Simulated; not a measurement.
**Charge state 0 of V_O-H in LuAsO4 (I4_1/amd)**

Wanted: the geometry of V_O-H at charge 0 in LuAsO4 (I4_1/amd), and the states that it brings. We take a cell of 24 host atoms with 1 O taken out and 1 H put in.

Method: plane-wave PAW DFT, LDA; relaxation and single points of a defect supercell.

## Step 1: The structure

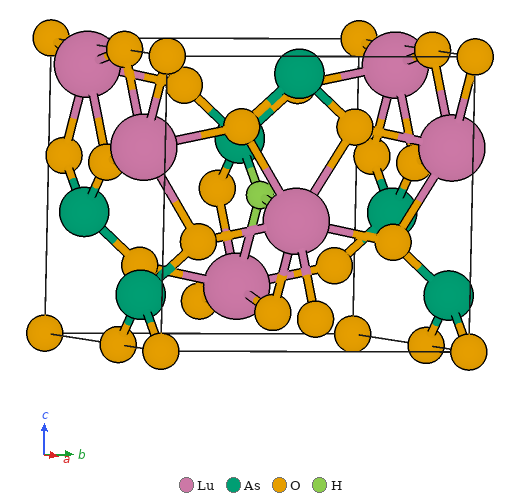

The starting structure, seen slightly off an axis (lutetium pink, arsenic teal, oxygen orange, hydrogen green). Bonds to atoms that aren't drawn are left out. Some periodic images of atoms are drawn too.

The cell holds 24 atoms: 4 Lu, 4 As, 15 O and 1 H. Its edges and angles: a = 6.870 Å, b = 6.870 Å, c = 6.169 Å, α = 90.0°, β = 90.0°, γ = 90.0°. It derives from LuAsO4 (space group I4_1/amd). Nearest the centre at fractional (0.184, 0.500, 0.570): H24 at 0.01 Å, As5 at 1.68 Å, Lu2 at 2.21 Å, Lu3 at 2.34 Å, O12 at 2.53 Å, O22 at 2.57 Å, O20 at 2.85 Å, O18 at 2.85 Å.

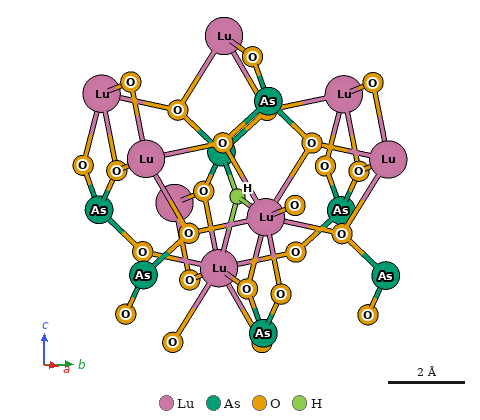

The atoms within 5 Å of the centre.

Known beforehand: the electronic dielectric constant, (3.56, 3.56, 4.07), and the static one, (9.12, 9.12, 10.40), computed on the host (DFPT, PBEsol, on the LDA cell), and a cell off the functional's own equilibrium shifts the ionic part.

The cell's shortest repeat is 6.2 Å.

Spin is on, and the cell's moment is fixed at 1 μB.

## Step 2: Relaxation, LDA

The atoms start from small random displacements, which break the site symmetry. Forces are taken at one point at (¼, ¼, ¼). The electron count is odd, so at least one spin is unpaired; this run locks the moment at 1 μB.

Input file q0_M1.relax/input.yaml:

```yaml
crystal:
  lattice:
    - [6.86963235, 0.0, 0.0]
    - [0.0, 6.86963235, 0.0]
    - [0.0, 0.0, 6.16900656]
  atoms:
    - { symbol: Lu, position: [0.0, 0.0, 0.0] }
    - { symbol: Lu, position: [0.5, 0.5, 0.5] }
    - { symbol: Lu, position: [0.0, 0.5, 0.25] }
    - { symbol: Lu, position: [0.5, 0.0, 0.75] }
    - { symbol: As, position: [0.0, 0.5, 0.75] }
    - { symbol: As, position: [0.5, 0.0, 0.25] }
    - { symbol: As, position: [0.0, 0.0, 0.5] }
    - { symbol: As, position: [0.5, 0.5, 0.0] }
    - { symbol: O, position: [0.0, 0.18394508, 0.31995987] }
    - { symbol: O, position: [0.5, 0.68394508, 0.81995987] }
    - { symbol: O, position: [0.31605492, 0.0, 0.06995987] }
    - { symbol: O, position: [0.81605492, 0.5, 0.56995987] }
    - { symbol: O, position: [0.18394508, 0.5, 0.56995987] }
    - { symbol: O, position: [0.68394508, 0.0, 0.06995987] }
    - { symbol: O, position: [0.0, 0.81605492, 0.31995987] }
    - { symbol: O, position: [0.5, 0.31605492, 0.81995987] }
    - { symbol: O, position: [0.18394508, 0.0, 0.68004013] }
    - { symbol: O, position: [0.68394508, 0.5, 0.18004013] }
    - { symbol: O, position: [0.0, 0.31605492, 0.93004013] }
    - { symbol: O, position: [0.5, 0.81605492, 0.43004013] }
    - { symbol: O, position: [0.0, 0.68394508, 0.93004013] }
    - { symbol: O, position: [0.5, 0.18394508, 0.43004013] }
    - { symbol: O, position: [0.31605492, 0.5, 0.18004013] }
    - { symbol: O, position: [0.81605492, 0.0, 0.68004013] }
  supercell: [1, 1, 1]
  defects:
    - { vacancy: 12 }
    - { interstitial: { symbol: H, position: [0.184974, 0.5, 0.569797] } }
basis:
  ecutwfc: 420
  xc_grid: 2
hamiltonian:
  xc: lda
  pseudopotentials: { kind: paw, paw: { folder: soft_1 }, xc_functional: pbe }
kpoints:
  mp_grid: { grid: [1, 1, 1], shift: [0.25, 0.25, 0.25] }
magnetization:
  spin_polarized: true
  initial_magnetization: 1
  spin_locking: { lock_magnetization: hard }
scf:
  occupations: { method: fixed }
  max_iter: 60
output:
  forces: true
  charged_corrections:
    epsilon: [3.56, 3.56, 4.07]
    static_epsilon: [9.12, 9.12, 10.4]
    defect_position: [0.183945, 0.5, 0.56996]
relax:
  f_tol: 0.02
  max_steps: 80
  random_displacement: { seed: 1870 }
checkpoint:
  write: "../q0_M1.relax.run"
  compress: false
  write_wavefunctions: true
  write_every: 100000
```

Started as:

```
$ dft run input.yaml --threads 4 --pin off --max-ram 15073MiB --backend cpu --events-out ev --progress --plain --runs-dir out
```

Numbers of over 12 decimals in the logs are rounded to 6 here.

The log of the run:

```text
[... repeated set-up lines and file paths are left out, and long positions are rounded to six places ...]
Engine: dft, aarch64-unknown-linux-gnu
Pseudopotentials: kind: paw
Pseudopotential: Lu, paw, valence charge 25, recommended cutoff 420 eV (normal), soft_1/Lu.paw
Pseudopotential: As, paw, valence charge 15, recommended cutoff 420 eV (normal), soft_1/As.paw
Pseudopotential: O, paw, valence charge 6, recommended cutoff 420 eV (normal), soft_1/O.paw
Pseudopotential: H, paw, valence charge 1, recommended cutoff 420 eV (normal), soft_1/H.paw
Functional definition: SPW92
  exchange = slater_x
  correlation = pw_c
Crystal: 24 atoms, lattice volume = 291.127 Å³
Basis set: ecut = 420 eV, 5713 PW (Γ), exchange–correlation on 96×96×90 points (8 copies of the dense FFT grid, shifted against one another)
Bands: 152, of which v1, the nominal top of the filled ones, is band 126 counted from 1 (125 counted from 0)
Symmetry: 1 space group operations
k-points: 1
Non-local potential: Lu, projectors of the file, l = 0: 3, l = 1: 2, l = 2: 2, l = 3: 3
Non-local potential: As, projectors of the file, l = 0: 2, l = 1: 2, l = 2: 3, l = 3: 1
Non-local potential: O, projectors of the file, l = 0: 2, l = 1: 2, l = 2: 1
Non-local potential: H, projectors of the file, l = 0: 2, l = 1: 1
PAW form: soft (Blöchl's): semilocal exchange-correlation on the pseudo side does not see the compensation charge
PAW frozen core: Lu, regenerated for the run's functional, and the local potential with it (the file was generated under x = pbe(κ = 0.804, μ = 0.219515), c = pbe(β = 0.066725))
PAW frozen core: As, regenerated for the run's functional, and the local potential with it (the file was generated under x = pbe(κ = 0.804, μ = 0.219515), c = pbe(β = 0.066725))
PAW frozen core: O, regenerated for the run's functional, and the local potential with it (the file was generated under x = pbe(κ = 0.804, μ = 0.219515), c = pbe(β = 0.066725))
PAW one-centre angular grid: Lu, 590 points (default); XC on 64 Gauss nodes
PAW one-centre angular grid: As, 590 points (default); XC on 64 Gauss nodes
PAW one-centre angular grid: O, 110 points (default); XC on 64 Gauss nodes
PAW one-centre angular grid: H, 110 points (default); XC on 64 Gauss nodes
Initial density: superposition of atomic densities (chi_scale 0.1, normalization cell, long waves kept (reshape's long-wave potential 0.14 eV rms))
Starting moments: Σ|m| = 1 μB on 24 of 24 sites
Initial wavefunctions: pseudopotential atomic-orbital guess
Functional: x = slater, c = lda
SCF iter   1: F=—  HF=-85451.419822 eV  |F-HF|=—  |Δ(HF+E_count)|=         —  Δρ=5.85e-2 (↑5.73e-2 ↓5.85e-2)  dr2=7.51e1  dr2_m=1.11e-1  M=1.000 μB ∫|m|=1.041 μB  β_m=0.30  ethr=3.10e-3  ⟨swp⟩=5.0  Hψ=1016  notcnv=0  defer=40
preconditioner: auto → Resta (q_TF=auto, 2.662 Å⁻¹)  ε∞=5.5  [insulator: Δε(μ)=0.957 eV  Ē_g=13.661 eV  n_scr=84 (ndim 8)  ℏωp=29.1 eV  f_vac=0.020  ε∞_Penn≈5.5]
spin=Collinear: Resta preconditioning applied to the charge; magnetization (m = ρ↑ − ρ↓) channel mixes plain (no charge-response kernel on spin).
SCF iter   2: F=—  HF=-85437.851011 eV  |F-HF|=—  |Δ(HF+E_count)|=    1.36e1  Δρ=3.68e-2 (↑3.56e-2 ↓3.68e-2)  dr2=3.09e1  dr2_m=7.09e-2  M=1.000 μB ∫|m|=1.037 μB  β_m=0.49  ethr=3.10e-3  ⟨swp⟩=5.0  Hψ=860  notcnv=0  defer=47
SCF iter   3: F=—  HF=-85428.593253 eV  |F-HF|=—  |Δ(HF+E_count)|=    9.26e0  Δρ=1.56e-2 (↑1.55e-2 ↓1.56e-2)  dr2=4.85e0  dr2_m=7.59e-3  M=1.000 μB ∫|m|=1.054 μB  β_m=0.44  ethr=3.10e-3  ⟨swp⟩=4.5  Hψ=817  notcnv=0  defer=44
SCF iter   4: F=—  HF=-85426.620346 eV  |F-HF|=—  |Δ(HF+E_count)|=    1.97e0  Δρ=6.78e-3 (↑6.71e-3 ↓6.78e-3)  dr2=5.48e-1  dr2_m=2.30e-3  M=1.000 μB ∫|m|=1.047 μB  β_m=0.72  ethr=1.93e-3  ⟨swp⟩=4.5  Hψ=576  notcnv=0  defer=47
SCF iter   5: F=—  HF=-85426.785752 eV  |F-HF|=—  |Δ(HF+E_count)|=   1.65e-1  Δρ=4.25e-3 (↑4.25e-3 ↓4.11e-3)  dr2=1.81e-1  dr2_m=4.34e-4  M=1.000 μB ∫|m|=1.032 μB  β_m=0.73  ethr=2.18e-4  ⟨swp⟩=4.0  Hψ=848  notcnv=0  defer=49
SCF iter   6: F=—  HF=-85426.727826 eV  |F-HF|=—  |Δ(HF+E_count)|=   5.79e-2  Δρ=1.32e-3 (↑1.32e-3 ↓1.10e-3)  dr2=2.78e-2  dr2_m=2.15e-4  M=1.000 μB ∫|m|=1.032 μB  β_m=0.71  ethr=7.23e-5  ⟨swp⟩=4.0  Hψ=646  notcnv=0  defer=49
SCF iter   7: F=—  HF=-85426.726135 eV  |F-HF|=—  |Δ(HF+E_count)|=   1.69e-3  Δρ=8.24e-4 (↑8.24e-4 ↓7.59e-4)  dr2=7.48e-3  dr2_m=5.21e-5  M=1.000 μB ∫|m|=1.032 μB  β_m=0.71  ethr=1.11e-5  ⟨swp⟩=4.0  Hψ=848  notcnv=0  defer=49
SCF iter   8: F=—  HF=-85426.726039 eV  |F-HF|=—  |Δ(HF+E_count)|=   9.56e-5  Δρ=4.79e-4 (↑4.79e-4 ↓4.68e-4)  dr2=2.72e-3  dr2_m=1.01e-5  M=1.000 μB ∫|m|=1.032 μB  β_m=0.65  ethr=2.98e-6  ⟨swp⟩=3.5  Hψ=614  notcnv=0  defer=49
SCF iter   9: F=—  HF=-85426.725054 eV  |F-HF|=—  |Δ(HF+E_count)|=   9.85e-4  Δρ=1.79e-4 (↑1.78e-4 ↓1.79e-4)  dr2=3.63e-4  dr2_m=1.57e-6  M=1.000 μB ∫|m|=1.032 μB  β_m=0.62  ethr=1.08e-6  ⟨swp⟩=3.5  Hψ=695  notcnv=0  defer=49
SCF iter  10: F=—  HF=-85426.724926 eV  |F-HF|=—  |Δ(HF+E_count)|=   1.29e-4  Δρ=6.29e-5 (↑6.29e-5 ↓5.61e-5)  dr2=3.43e-5  dr2_m=9.41e-7  M=1.000 μB ∫|m|=1.032 μB  β_m=0.71  ethr=1.45e-7  ⟨swp⟩=3.5  Hψ=635  notcnv=0  defer=49
SCF iter  11: F=—  HF=-85426.724937 eV  |F-HF|=—  |Δ(HF+E_count)|=   1.08e-5  Δρ=2.88e-5 (↑2.88e-5 ↓2.87e-5)  dr2=8.60e-6  dr2_m=4.56e-8  M=1.000 μB ∫|m|=1.032 μB  β_m=0.74  ethr=3.98e-9  ⟨swp⟩=6.0  Hψ=1446  notcnv=0
SCF iter  12: F=-85426.724935 eV  HF=-85426.724937 eV  |F-HF|=2.48e-6  |Δ(HF+E_count)|=   3.88e-7  Δρ=1.36e-5 (↑1.36e-5 ↓1.36e-5)  dr2=1.99e-6  dr2_m=4.88e-9  M=1.000 μB ∫|m|=1.032 μB  ethr=3.42e-9  ⟨swp⟩=5.0  Hψ=1308  notcnv=0
SCF 1 converged in 12 iterations: F = -85426.724935 eV  dr2 = 1.99e-6
  greatest PAW one-centre occupation: 1.000 electrons in one spin orbital (limit 2), on the As atom at site 7 (counted from 0), in its partial waves of l = 2
relax step   1: F+E_penalty+E_count = -85426.72493458 eV  Δ(F+E_penalty+E_count) = +0.000e0 eV  max|allowed force component| = 4.963e0 eV/Å  Δτ_max = 0.0000 Å  (12 SCF iters, dr2 threshold 1.00e-5 eV, accepted)
[... the SCF cycles and remarks between the steps are left out from here to the last step ...]
relax step   2: F+E_penalty+E_count = -85428.33283340 eV  Δ(F+E_penalty+E_count) = -1.608e0 eV  max|allowed force component| = 2.439e0 eV/Å  Δτ_max = 0.1937 Å  (8 SCF iters, dr2 threshold 1.00e-4 eV, accepted)
relax step   3: F+E_penalty+E_count = -85428.78323532 eV  Δ(F+E_penalty+E_count) = -4.504e-1 eV  max|allowed force component| = 4.997e-1 eV/Å  Δτ_max = 0.1943 Å  (7 SCF iters, dr2 threshold 1.00e-4 eV, accepted)
relax step   4: F+E_penalty+E_count = -85428.84850866 eV  Δ(F+E_penalty+E_count) = -6.527e-2 eV  max|allowed force component| = 1.804e-1 eV/Å  Δτ_max = 0.1120 Å  (8 SCF iters, dr2 threshold 1.56e-5 eV, accepted)
relax step   5: F+E_penalty+E_count = -85428.85894934 eV  Δ(F+E_penalty+E_count) = -1.044e-2 eV  max|allowed force component| = 1.130e-1 eV/Å  Δτ_max = 0.0370 Å  (8 SCF iters, dr2 threshold 2.03e-6 eV, accepted)
relax step   6: F+E_penalty+E_count = -85428.86272828 eV  Δ(F+E_penalty+E_count) = -3.779e-3 eV  max|allowed force component| = 8.743e-2 eV/Å  Δτ_max = 0.0329 Å  (7 SCF iters, dr2 threshold 1.66e-6 eV, accepted)
relax step   7: F+E_penalty+E_count = -85428.86632021 eV  Δ(F+E_penalty+E_count) = -3.592e-3 eV  max|allowed force component| = 9.458e-2 eV/Å  Δτ_max = 0.0658 Å  (7 SCF iters, dr2 threshold 3.00e-6 eV, accepted)
relax step   8: F+E_penalty+E_count = -85428.87051700 eV  Δ(F+E_penalty+E_count) = -4.197e-3 eV  max|allowed force component| = 2.161e-1 eV/Å  Δτ_max = 0.1786 Å  (8 SCF iters, dr2 threshold 5.36e-6 eV, accepted)
relax step   9: F+E_penalty+E_count = -85428.87632541 eV  Δ(F+E_penalty+E_count) = -5.808e-3 eV  max|allowed force component| = 1.318e-1 eV/Å  Δτ_max = 0.0135 Å  (5 SCF iters, dr2 threshold 4.67e-5 eV, accepted)
relax step  10: F+E_penalty+E_count = -85428.88325269 eV  Δ(F+E_penalty+E_count) = -6.927e-3 eV  max|allowed force component| = 1.113e-1 eV/Å  Δτ_max = 0.0707 Å  (7 SCF iters, dr2 threshold 6.47e-6 eV, accepted)
relax step  11: F+E_penalty+E_count = -85428.88443735 eV  Δ(F+E_penalty+E_count) = -1.185e-3 eV  max|allowed force component| = 4.761e-2 eV/Å  Δτ_max = 0.0472 Å  (7 SCF iters, dr2 threshold 4.61e-6 eV, accepted)
relax step  12: F+E_penalty+E_count = -85428.88542734 eV  Δ(F+E_penalty+E_count) = -9.900e-4 eV  max|allowed force component| = 1.765e-2 eV/Å  Δτ_max = 0.0254 Å  (8 SCF iters, dr2 threshold 4.15e-7 eV, accepted)
iter 1 solved again at ethr=3.84e-11 eV; its pass at ethr=3.10e-3 eV (dr2=9.63e-8 eV) is discarded
SCF iter   1: F=—  HF=-85428.885427 eV  |F-HF|=—  |Δ(HF+E_count)|=         —  Δρ=3.18e-6 (↑3.09e-6 ↓3.18e-6)  dr2=9.61e-8  dr2_m=4.47e-10  M=1.000 μB ∫|m|=1.042 μB  β_m=0.30  ethr=3.84e-11  ⟨swp⟩=1.0  Hψ=788  notcnv=0  defer=49
SCF iter   2: F=-85428.885427 eV  HF=-85428.885427 eV  |F-HF|=1.12e-8  |Δ(HF+E_count)|=   2.53e-8  Δρ=1.59e-6 (↑1.59e-6 ↓1.59e-6)  dr2=3.40e-8  dr2_m=2.52e-10  M=1.000 μB ∫|m|=1.042 μB  ethr=3.83e-11  ⟨swp⟩=6.0  Hψ=1318  notcnv=0
SCF 13 converged in 2 iterations: F = -85428.885427 eV  dr2 = 3.40e-8
relax step  13: F+E_penalty+E_count = -85428.88542741 eV  Δ(F+E_penalty+E_count) = -6.720e-8 eV  max|allowed force component| = 1.766e-2 eV/Å  Δτ_max = 0.0000 Å  (2 SCF iters, accepted)
NSCF: frozen V_eff on 1 k-points
the band table was solved once a step of the walk had ended and its energy, with any forces and stress, was formed, with the checks that follow a solve (1435 applications of the Hamiltonian). They found nothing against the state; [...]
SCF converged after 2 iterations
Magnetization: 1.0000 μB (126.0000 up, 125.0000 down)
Absolute magnetization: 1.0361 μB (∫|ρ↑−ρ↓|, with the PAW one-centre terms)
Spin contamination: 0.0016 ħ² per cell (⟨S²⟩ above its minimum at these occupations)
Per-site moments (μB) at R_I (Å): [(0.00380516, 0.905787), (0.019148, 0.899843), (0.011463, 0.905361), [... 21 left out ...]
Free energy (F): -85428.885427 eV
Harris-Foulkes:  -85428.885427 eV  (|F-HF|=1.12e-8)
Internal energy: -85428.885427 eV  (E = F + TS)
E sigma→0 (E₀):  -85428.885427 eV
Fermi energy:    10.705301 (↑ 10.705301, ↓ 8.212948) eV
--- Per-component energies (eV) ---
  E_band       = -1197.856663
  E_kinetic    = 4615.377681
  E_local      = -42439.547346  (includes V_loc(G=0)·N_el)
  E_nonlocal   = 2047.121139
  E_hartree    = 18672.238968
  E_xc         = -2172.966753
  E_vxc        = -2679.351401  (∫ρ·V_xc dr)
  E_paw        = -38751.548506  (= ΣΔE_a)
  E_vpaw       = -85.938415  (= ΣTr[D̂ρ^β])
  E_aug_tail   = 0.010867  (compensation charges beyond the density's cutoff)
  E_ewald      = -27418.599295
  E_core_change = 19.027818  (= ΣΔE_core)
  E_smearing   = -0.000000  (= −TS)
  E_closure    = 0.000000  (closes the sum)
  Σ components = -85428.885427   (vs F -85428.885427, Δ=0.00e0)
--- Forces (eV/Å), atoms counted from 1 ---
  atom   1  Lu     0.00063259    -0.00062104    -0.00319647
  atom   2  Lu    -0.01247317     0.00111542     0.00261822
  atom   3  Lu    -0.00665176    -0.00235205    -0.01267484
  atom   4  Lu     0.00260444    -0.00773007     0.00060744
  atom   5  As    -0.00293293     0.00617600     0.01323468
  atom   6  As     0.00796676     0.00321032     0.00515552
  atom   7  As    -0.00109371     0.00304174     0.00204470
  atom   8  As    -0.01765989     0.00244963    -0.00126862
  atom   9  O      0.00098336     0.00268716     0.00081179
  atom  10  O      0.00890642     0.00162290    -0.00785952
  atom  11  O     -0.00402600    -0.00039786     0.00322329
  atom  12  O      0.00123107     0.00014152     0.00645531
  atom  13  O     -0.01099697     0.00070514    -0.00306316
  atom  14  O     -0.00048458    -0.00371830     0.00233074
  atom  15  O      0.00707097    -0.00284895    -0.00445449
  atom  16  O      0.00161634     0.00204227     0.00106848
  atom  17  O     -0.00285016     0.00426545    -0.00293798
  atom  18  O      0.01619112     0.00072225    -0.00373973
  atom  19  O     -0.00337931    -0.00018965    -0.00028110
  atom  20  O      0.00095968     0.00411418     0.00612298
  atom  21  O     -0.00093116    -0.00610690    -0.00156717
  atom  22  O      0.00840692     0.00066608    -0.00374661
  atom  23  O      0.00441404    -0.00315726    -0.00203749
  atom  24  H      0.00242311    -0.00572410     0.00321022
  max |Σ_I F_I| component: 1.14e-4 eV/Å
--- Band table (eV) ---
  k-point 0 ↑: bands = ["-44.6963", "-44.5230", "-44.3740", "-44.3333", [... 144 left out ...] "17.4660", "17.6553", "17.8494", "18.0372"]
  k-point 0 ↓: bands = ["-44.6801", "-44.5227", "-44.3647", "-44.3308", [... 144 left out ...] "17.4881", "17.6893", "17.8936", "18.0630"]
--- Relaxed structure (13 steps of the walk, 13 accepted, 0 SCFs on fresh bases) ---
  F+E_penalty+E_count = -85428.88542741 eV   max|allowed force component| = 1.766e-2 eV/Å
  atoms:
    - { symbol: Lu, position: [-0.002458, 0.008140, 0.003137] }
    - { symbol: Lu, position: [0.520562, 0.499447, 0.496020] }
    - { symbol: Lu, position: [-0.008676, 0.501869, 0.238181] }
    - { symbol: Lu, position: [0.498695, 0.000816, 0.750979] }
    - { symbol: As, position: [0.022201, 0.519680, 0.749915] }
    - { symbol: As, position: [0.497426, 0.000451, 0.250965] }
    - { symbol: As, position: [-0.001042, 0.003388, 0.503608] }
    - { symbol: As, position: [0.491028, 0.500546, -0.002400] }
    - { symbol: O, position: [0.001212, 0.185861, 0.320752] }
    - { symbol: O, position: [0.492483, 0.682847, 0.814038] }
    - { symbol: O, position: [0.314989, -0.000984, 0.069636] }
    - { symbol: O, position: [0.832355, 0.501722, 0.562986] }
    - { symbol: O, position: [0.681610, 0.004777, 0.071795] }
    - { symbol: O, position: [0.008138, 0.815890, 0.329092] }
    - { symbol: O, position: [0.488181, 0.318884, 0.813825] }
    - { symbol: O, position: [0.181486, 0.000197, 0.685974] }
    - { symbol: O, position: [0.676960, 0.491209, 0.175793] }
    - { symbol: O, position: [-0.000131, 0.324318, 0.926173] }
    - { symbol: O, position: [0.500379, 0.815298, 0.430149] }
    - { symbol: O, position: [-0.037055, 0.694522, 0.946134] }
    - { symbol: O, position: [0.494464, 0.183964, 0.431882] }
    - { symbol: O, position: [0.312115, 0.507122, 0.184928] }
    - { symbol: O, position: [0.812335, 0.008245, 0.679597] }
    - { symbol: H, position: [0.200325, 0.451652, 0.530579] }
```

Elapsed: 47 s, on 4 threads of Arm Neoverse V2, shared host; peak memory 0.81 GiB; 3 min of CPU time.

(Continued in part 2 of 3.)

[Logs are printed without paths, hosts, clocks, repeated set-up lines and the standing remarks that a program may print on its own settings, such as how far it seeks lower states.]

[Hosts, paths, dates, database ids (printed as entryN), source tags and the programs' standing remarks are cut or masked in the printed files.]

[A defect's name tells the site on which it was built; relaxed atoms can leave that site.]

[For some hosts the program warned that the k-mesh of the response run may be too coarse for force constants and the static dielectric constant; such warnings are not shown here.]
